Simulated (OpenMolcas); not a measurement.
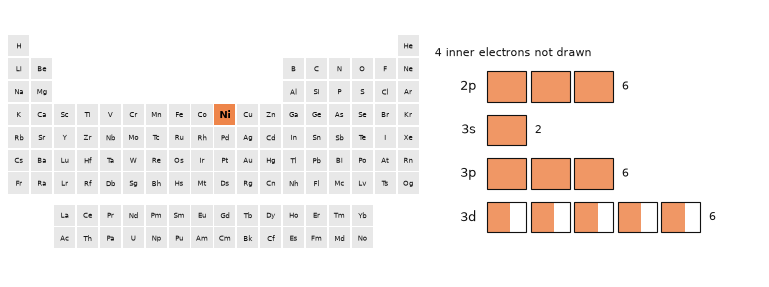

*Left, the place of nickel in the periodic table; right, the outer shells of the leading configuration of the lowest level: a box for each of the 2l + 1 orbitals, shaded by the share of the shell that is filled, with the electron count at the right.*

**Multiconfigurational calculation for Ni⁴⁺ (part 1 of 2)**

System: Ni⁴⁺, among 6 point charges of −2 e at 1.85 Å, trigonal antiprism (D3d), axial distortion 1.07, whose field is part of the energies.
Method: state-averaged CASSCF, active space 6 electrons in the shell 3d, basis ANO-RCC-VTZP, DKH2 scalar Hamiltonian, spin-orbit coupling by RASSI with atomic mean-field integrals (OpenMolcas).

**Input**
```
&GATEWAY
Coord
1

Ni 0.0 0.0 0.0
Basis=ANO-RCC-VTZP
Group=XYZ
NoMove
AngMom=0.0 0.0 0.0
AMFI
XField
3 Angstrom 0
0.000000 1.578515 0.964774 -2.000000
1.367034 -0.789258 0.964774 -2.000000
1.367034 0.789258 -0.964774 -2.000000
&SEWARD
&RASSCF
FileOrb=start.orb
Symmetry=1
Spin=5
nActEl=6 0 0
Inactive=3 6
Ras2=5 0
CIRoot=5 5 1
SDav=5
CIMx=300
Iter=120 100
PrWF=0.3
OrbListing=Nothing
MaxOrb=0
>>> COPY $Project.JobIph JOB001
&RASSCF
FileOrb=start.orb
Symmetry=1
Spin=3
nActEl=6 0 0
Inactive=3 6
Ras2=5 0
CIRoot=45 45 1
SDav=45
CIMx=300
Iter=120 100
PrWF=0.3
OrbListing=Nothing
MaxOrb=0
>>> COPY $Project.JobIph JOB002
&RASSCF
FileOrb=start.orb
Symmetry=1
Spin=1
nActEl=6 0 0
Inactive=3 6
Ras2=5 0
CIRoot=50 50 1
SDav=50
CIMx=300
Iter=120 100
PrWF=0.3
OrbListing=Nothing
MaxOrb=0
>>> COPY $Project.JobIph JOB003
&RASSI
NrOfJobIphs=3 5 45 50
1 2 3 4 5
1 2 3 4 5 6 7 8 9 10 11 12 13 14 15 16 17 18 19 20 21 22 23 24 25 26 27
28 29 30 31 32 33 34 35 36 37 38 39 40 41 42 43 44 45
1 2 3 4 5 6 7 8 9 10 11 12 13 14 15 16 17 18 19 20 21 22 23 24 25 26 27
28 29 30 31 32 33 34 35 36 37 38 39 40 41 42 43 44 45 46 47 48 49 50
IphNames
JOB001
JOB002
JOB003
EJob
SpinOrbit
DIPRint=1.0
SOCoupling=1000.0
Subsets=2
Property=9
'ANGMOM' 1 'ANGMOM' 2 'ANGMOM' 3 'MLTPL  1' 1 'MLTPL  1' 2 'MLTPL  1' 3
'AMFI' 1 'AMFI' 2 'AMFI' 3
SOProperty=3
'ANGMOM' 1 'ANGMOM' 2 'ANGMOM' 3
```

The file start.orb holds starting orbitals from an earlier step. A driver script formed the levels outside the program, from RASSI's spin-orbit matrix and the active-space energies, averaged over the components of each term or state.

Hardware: 1 thread of Arm Neoverse V2, 24 GiB of memory available, shared host.

Command:
```bash
OMP_NUM_THREADS=1 MOLCAS_MEM=1689 MOLCAS_PROJECT=a pymolcas a.inp > a.log  # once for each step of the input, in one work folder
```

**Log (extracts)**
```
--- SEWARD ---
Basis set label: NI.ANO-RCC...6S5P3D2F1G.

      Electronic valence basis set:
      ------------------
      Associated Effective Charge  28.000000 au
      Associated Actual Charge     28.000000 au
      Nuclear Model: Point charge

      Shell  nPrim  nBasis  Cartesian Spherical Contaminant
         s      21       6        X
         p      15       5        X
         d      10       3                 X
         f       6       2                 X
         g       4       1                 X
                  Relativistic Douglas-Kroll-Hess integrals:
                    - DKH order of Hamiltonian: 2
                    - DKH order of Properties : 0
                  Atomic mean-field integrals
--- RASSCF ---
Wave function specifications:
      -----------------------------

      Number of closed shell electrons          18
      Number of electrons in active shells       6
      Max number of holes in RAS1 space          0
      Max nr of electrons in RAS3 space          0
      Number of inactive orbitals                9
      Number of active orbitals                  5
      Number of secondary orbitals              45
      Spin quantum number                      2.0
      State symmetry                             1
Orbital specifications:
      -----------------------

      Symmetry species                           1   2
                                                ag  au
      Frozen orbitals                            0   0
      Inactive orbitals                          3   6
      Active orbitals                            5   0
      RAS1 orbitals                              0   0
      RAS2 orbitals                              5   0
      RAS3 orbitals                              0   0
      Secondary orbitals                        22  23
      Deleted orbitals                           0   0
      Number of basis functions                 30  29
      Number of CSFs                             5
      Number of root(s) required                 5
      Iter CI   SX   CI       RASSCF       Energy    max ROT     max BLB   max BLB  Level Ln srch  Step   QN
          iter iter root      energy       change     param      element    value   shift minimum  type update
 Nr of preliminary CI iterations:   1
      Total energies have been shifted. Add                -1000.00 au
        1   1    9    0  -527.85010752    0.00E+00   2.07E-01*   5  13 1  8.47E-01*  0.00   0.00    SX    NO
        2   1   11    0  -528.69913484   -8.49E-01*  4.89E-02    6  12 2  4.14E-01*  0.04   0.00    SX    NO
        3   1   10    0  -528.77731238   -7.82E-02* -3.12E-02    5  11 2 -1.43E-01*  0.00   0.00    SX    NO
        4   1   11    0  -528.78882258   -1.15E-02* -1.84E-02    6  12 2  9.24E-02*  0.00   0.00    SX    NO
        5   1   10    0  -528.79246206   -3.64E-03* -6.84E-03    5  11 2 -5.25E-02*  0.00   0.63    QN   YES
        6   1    8    0  -528.79443902   -1.98E-03* -3.20E-04    5  11 2 -1.63E-03*  0.00   1.04    QN   YES
        7   1    6    0  -528.79444168   -2.66E-06*  2.47E-04    6  10 1 -1.27E-04*  0.00   0.98    QN   YES
        8   1    6    0  -528.79444169   -1.14E-08*  1.03E-04    6  10 1  9.38E-05   0.00   0.58    LS   YES
        9   1    5    0  -528.79444170   -1.23E-08* -3.34E-06    6  12 2  3.61E-05   0.00   1.00    QN   YES
       10   1    3    0  -528.79444171   -5.30E-10  -4.13E-07    3  11 1 -2.80E-06   0.00   1.04    QN   YES
      Convergence after 10 iterations
       11   1    3    0  -528.79444171   -6.37E-12  -4.13E-07    6  14 1  2.46E-07   0.00   1.04    QN   YES
      Natural orbitals and occupation numbers for root  1
      sym 1:   1.000000   1.000000   2.000000   1.000000   1.000000
      Natural orbitals and occupation numbers for root  2
      sym 1:   1.000000   1.000000   1.000000   2.000000   1.000000
      Natural orbitals and occupation numbers for root  3
      sym 1:   1.000000   2.000000   1.000000   1.000000   1.000000
::    RASSCF root number  1 Total energy:  -1528.80487883
::    RASSCF root number  2 Total energy:  -1528.79826445
::    RASSCF root number  3 Total energy:  -1528.79826442
::    RASSCF root number  4 Total energy:  -1528.78540041
::    RASSCF root number  5 Total energy:  -1528.78540041
--- RASSCF ---
Wave function specifications:
      -----------------------------

      Number of closed shell electrons          18
      Number of electrons in active shells       6
      Max number of holes in RAS1 space          0
      Max nr of electrons in RAS3 space          0
      Number of inactive orbitals                9
      Number of active orbitals                  5
      Number of secondary orbitals              45
      Spin quantum number                      1.0
      State symmetry                             1
Orbital specifications:
      -----------------------

      Symmetry species                           1   2
                                                ag  au
      Frozen orbitals                            0   0
      Inactive orbitals                          3   6
      Active orbitals                            5   0
      RAS1 orbitals                              0   0
      RAS2 orbitals                              5   0
      RAS3 orbitals                              0   0
      Secondary orbitals                        22  23
      Deleted orbitals                           0   0
      Number of basis functions                 30  29
      Number of CSFs                            45
      Number of root(s) required                45
      Iter CI   SX   CI       RASSCF       Energy    max ROT     max BLB   max BLB  Level Ln srch  Step   QN
          iter iter root      energy       change     param      element    value   shift minimum  type update
 Nr of preliminary CI iterations:   1
      Total energies have been shifted. Add                -1000.00 au
        1   1    9    0  -528.59052742    0.00E+00   8.36E-03    4  12 1 -2.08E-02*  0.00   0.00    SX    NO
        2   1    9    0  -528.59106252   -5.35E-04* -2.62E-03    4  12 2 -1.52E-02*  0.00   0.00    SX    NO
        3   1    8    0  -528.59113911   -7.66E-05* -1.64E-03    4  12 2  7.08E-03*  0.00   0.00    SX    NO
        4   1    8    0  -528.59116468   -2.56E-05* -9.52E-04    4  12 2 -4.55E-03*  0.00   0.00    SX    NO
        5   1    8    0  -528.59117384   -9.17E-06* -3.58E-04    4  12 2  2.68E-03*  0.00   0.63    QN   YES
        6   1    4    0  -528.59117898   -5.14E-06*  9.38E-06    6  10 1 -4.65E-06   0.00   1.00    QN   YES
        7   1    4    0  -528.59117898   -4.66E-11   3.73E-06    6  10 1  3.05E-06   0.00   0.70    QN   YES
      Convergence after  7 iterations
        8   1    4    0  -528.59117898   -1.50E-11   3.73E-06    5  10 2 -2.59E-07   0.00   0.70    QN   YES
      Natural orbitals and occupation numbers for root  1
      sym 1:   0.646524   0.885191   1.663754   1.345096   1.459436
      Natural orbitals and occupation numbers for root  2
      sym 1:   0.642909   0.888442   1.667060   1.364185   1.437404
      Natural orbitals and occupation numbers for root  3
      sym 1:   0.700797   0.700839   1.731108   1.433644   1.433613
::    RASSCF root number  1 Total energy:  -1528.67044643
::    RASSCF root number  2 Total energy:  -1528.67044643
::    RASSCF root number  3 Total energy:  -1528.67043667
::    RASSCF root number  4 Total energy:  -1528.66726688
::    RASSCF root number  5 Total energy:  -1528.66726687
::    RASSCF root number  6 Total energy:  -1528.66603396
::    RASSCF root number  7 Total energy:  -1528.66152567
::    RASSCF root number  8 Total energy:  -1528.66152567
::    RASSCF root number  9 Total energy:  -1528.65851063
::    RASSCF root number 10 Total energy:  -1528.65837298
::    RASSCF root number 11 Total energy:  -1528.65837297
::    RASSCF root number 12 Total energy:  -1528.64913255
::    RASSCF root number 13 Total energy:  -1528.64913254
::    RASSCF root number 14 Total energy:  -1528.64886734
::    RASSCF root number 15 Total energy:  -1528.64239722
::    RASSCF root number 16 Total energy:  -1528.64152045
::    RASSCF root number 17 Total energy:  -1528.64152045
::    RASSCF root number 18 Total energy:  -1528.63960067
::    RASSCF root number 19 Total energy:  -1528.63840400
::    RASSCF root number 20 Total energy:  -1528.63840399
::    RASSCF root number 21 Total energy:  -1528.63776821
::    RASSCF root number 22 Total energy:  -1528.63230634
::    RASSCF root number 23 Total energy:  -1528.63184621
::    RASSCF root number 24 Total energy:  -1528.63184621
::    RASSCF root number 25 Total energy:  -1528.62563171
::    RASSCF root number 26 Total energy:  -1528.62563170
::    RASSCF root number 27 Total energy:  -1528.62133034
::    RASSCF root number 28 Total energy:  -1528.62133033
::    RASSCF root number 29 Total energy:  -1528.62029578
::    RASSCF root number 30 Total energy:  -1528.62026342
--- RASSCF ---
Wave function specifications:
      -----------------------------

      Number of closed shell electrons          18
      Number of electrons in active shells       6
      Max number of holes in RAS1 space          0
      Max nr of electrons in RAS3 space          0
      Number of inactive orbitals                9
      Number of active orbitals                  5
      Number of secondary orbitals              45
      Spin quantum number                      0.0
      State symmetry                             1
Orbital specifications:
      -----------------------

      Symmetry species                           1   2
                                                ag  au
      Frozen orbitals                            0   0
      Inactive orbitals                          3   6
      Active orbitals                            5   0
      RAS1 orbitals                              0   0
      RAS2 orbitals                              5   0
      RAS3 orbitals                              0   0
      Secondary orbitals                        22  23
      Deleted orbitals                           0   0
      Number of basis functions                 30  29
      Number of CSFs                            50
      Number of root(s) required                50
      Iter CI   SX   CI       RASSCF       Energy    max ROT     max BLB   max BLB  Level Ln srch  Step   QN
          iter iter root      energy       change     param      element    value   shift minimum  type update
 Nr of preliminary CI iterations:   1
      Total energies have been shifted. Add                -1000.00 au
        1   1    9    0  -528.48987464    0.00E+00   3.83E-03    6  14 1 -9.45E-03*  0.00   0.00    SX    NO
        2   1    8    0  -528.49000988   -1.35E-04* -1.18E-03    4  12 2 -7.60E-03*  0.00   0.00    SX    NO
        3   1    8    0  -528.49002896   -1.91E-05* -7.49E-04    4  12 2  3.57E-03*  0.00   0.00    SX    NO
        4   1    8    0  -528.49003544   -6.48E-06* -4.39E-04    4  12 2 -2.30E-03*  0.00   0.00    SX    NO
        5   1    7    0  -528.49003779   -2.35E-06* -1.66E-04    4  12 2  1.37E-03*  0.00   0.62    QN   YES
        6   1    4    0  -528.49003913   -1.34E-06*  1.96E-06    3  11 1  1.50E-06   0.00   1.00    QN   YES
        7   1    4    0  -528.49003913   -5.91E-12  -7.72E-07    6  10 1  5.68E-07   0.00   0.86    QN   YES
      Convergence after  7 iterations
        8   1    4    0  -528.49003913   -2.05E-12  -7.72E-07    6  19 1 -6.18E-08   0.00   0.86    QN   YES
      Natural orbitals and occupation numbers for root  1
      sym 1:   0.325579   0.325579   1.903916   1.722463   1.722463
      Natural orbitals and occupation numbers for root  2
      sym 1:   0.677292   0.677292   1.962226   1.341595   1.341594
      Natural orbitals and occupation numbers for root  3
      sym 1:   0.403630   0.823271   1.857298   1.220067   1.695734
::    RASSCF root number  1 Total energy:  -1528.61269455
::    RASSCF root number  2 Total energy:  -1528.60972033
::    RASSCF root number  3 Total energy:  -1528.60477774
::    RASSCF root number  4 Total energy:  -1528.60477773
::    RASSCF root number  5 Total energy:  -1528.60228084
::    RASSCF root number  6 Total energy:  -1528.60023564
::    RASSCF root number  7 Total energy:  -1528.60023563
::    RASSCF root number  8 Total energy:  -1528.59338293
::    RASSCF root number  9 Total energy:  -1528.59338293
::    RASSCF root number 10 Total energy:  -1528.59151517
::    RASSCF root number 11 Total energy:  -1528.59104107
::    RASSCF root number 12 Total energy:  -1528.59104106
::    RASSCF root number 13 Total energy:  -1528.59036202
::    RASSCF root number 14 Total energy:  -1528.58697383
::    RASSCF root number 15 Total energy:  -1528.58524080
::    RASSCF root number 16 Total energy:  -1528.58478134
::    RASSCF root number 17 Total energy:  -1528.58478134
::    RASSCF root number 18 Total energy:  -1528.58210287
::    RASSCF root number 19 Total energy:  -1528.58210287
::    RASSCF root number 20 Total energy:  -1528.57623534
::    RASSCF root number 21 Total energy:  -1528.57503360
::    RASSCF root number 22 Total energy:  -1528.57503360
::    RASSCF root number 23 Total energy:  -1528.54965278
::    RASSCF root number 24 Total energy:  -1528.54053467
::    RASSCF root number 25 Total energy:  -1528.54053466
::    RASSCF root number 26 Total energy:  -1528.53067679
::    RASSCF root number 27 Total energy:  -1528.52644538
::    RASSCF root number 28 Total energy:  -1528.52644537
::    RASSCF root number 29 Total energy:  -1528.50134454
::    RASSCF root number 30 Total energy:  -1528.50084158
```

(Continued in part 2.) Outcome of the run: converged.

The OpenMolcas run behind this took 20 s (wall time) on one thread of Arm Neoverse V2. The machine was shared with other jobs.
